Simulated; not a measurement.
**TaAl3: density, localisation and related maps**

The calculation's input:

```
crystal:
  lattice:
    - [-1.88105, 1.88105, 4.2514889255]
    - [1.88105, -1.88105, 4.2514889255]
    - [1.88105, 1.88105, -4.2514889255]
  atoms:
    - { symbol: Ta, position: [0.5, 0.5, 0.0] }
    - { symbol: Al, position: [0.0, 0.0, 0.0] }
    - { symbol: Al, position: [0.75, 0.25, 0.5] }
    - { symbol: Al, position: [0.25, 0.75, 0.5] }
basis:
  ecutwfc: 420
kpoints:
  mp_grid: { grid: [14, 14, 14] }
hamiltonian:
  xc: pbesol
scf:
  occupations: { method: gaussian, width: 0.15 }
output:
  forces: true
  stress: true
  eigenvalues: true
  write_density: true
  write_potential: true
  elf: true
  volumetric_format: npy
```

Command:

```sh
dft run input.yaml --threads 2 --pin off --max-ram 4096MiB --backend cpu --events-out ev --progress --plain --runs-dir out
```

Below, planes, directions and counts refer to the conventional cell (a = 3.76 Å, b = 3.76 Å, c = 8.50 Å, α = 90.00°, β = 90.00°, γ = 90.00°).

Space group I4/mmm; computed pressure about 5 GPa in this cell.

The calculation used an electronic-structure code, DFT PBEsol, scalar-relativistic, plane waves, PAW.

Core electrons are frozen (PAW), and the valence fields are smoothed inside the atomic spheres.

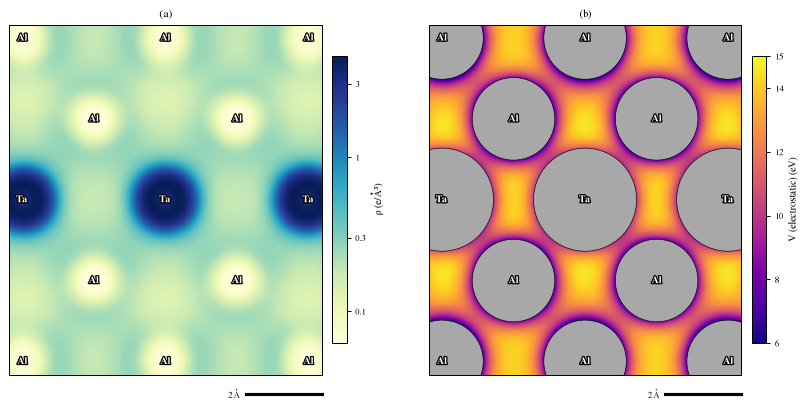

Figure 1. (a) valence electron density; (b) electrostatic potential energy of an electron on the (100) plane of the conventional cell. Grey discs cover the atomic cores in the potential map.

Question: Interpret the plot.

Answer: The section cuts through Ta and Al sites.
Ta–Al (2.84 Å): ρ is about 0.28 e/Å³ halfway.
Al–Al (2.84 Å): the density is about 0.21 e/Å³ at the midpoint.
Between the atoms the lowest density in this plane is 0.13 e/Å³.
Outside the cores the potential energy rises away from the atoms and is highest about 1.9 Å from the nearest atoms; its zero is arbitrary.

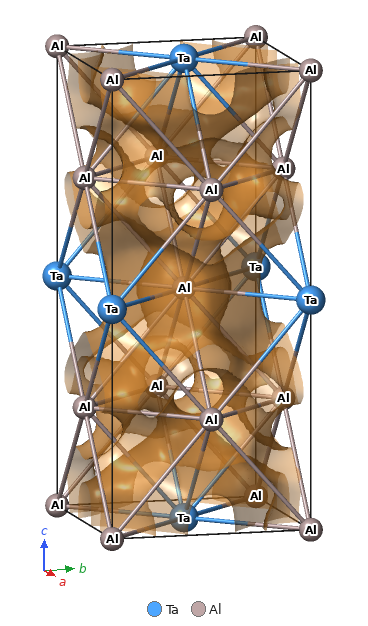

Figure 2. Isosurface of the electron localisation function at 0.55 (orange), seen slightly off an axis. Only the valence region is drawn (cores and ρ < 0.01 e/Å³ removed). Sticks mark near contacts.

Question: Describe the localisation domains.

Answer: The surface consists of one network that runs through the whole crystal, counted in one cell of 8 atoms. Any copies at cell faces, edges or corners count once. Profiles from the grid: Ta–Al (2.66 Å): the ELF is about 0.40 at the midpoint. Al–Al (2.66 Å): the ELF peaks at about 0.70 between the atoms.

Question: Does the calculation make it a metal, or give it a gap?

Answer: It is gapless in this calculation (a metal or semimetal).

Cost: the PBEsol single point behind this (4 atoms in its input) took 7.3 s of wall time on 2 threads of Arm Neoverse V2, with a peak memory of 0.48 GiB. The host was shared, so the time is rough. The program was a development build.
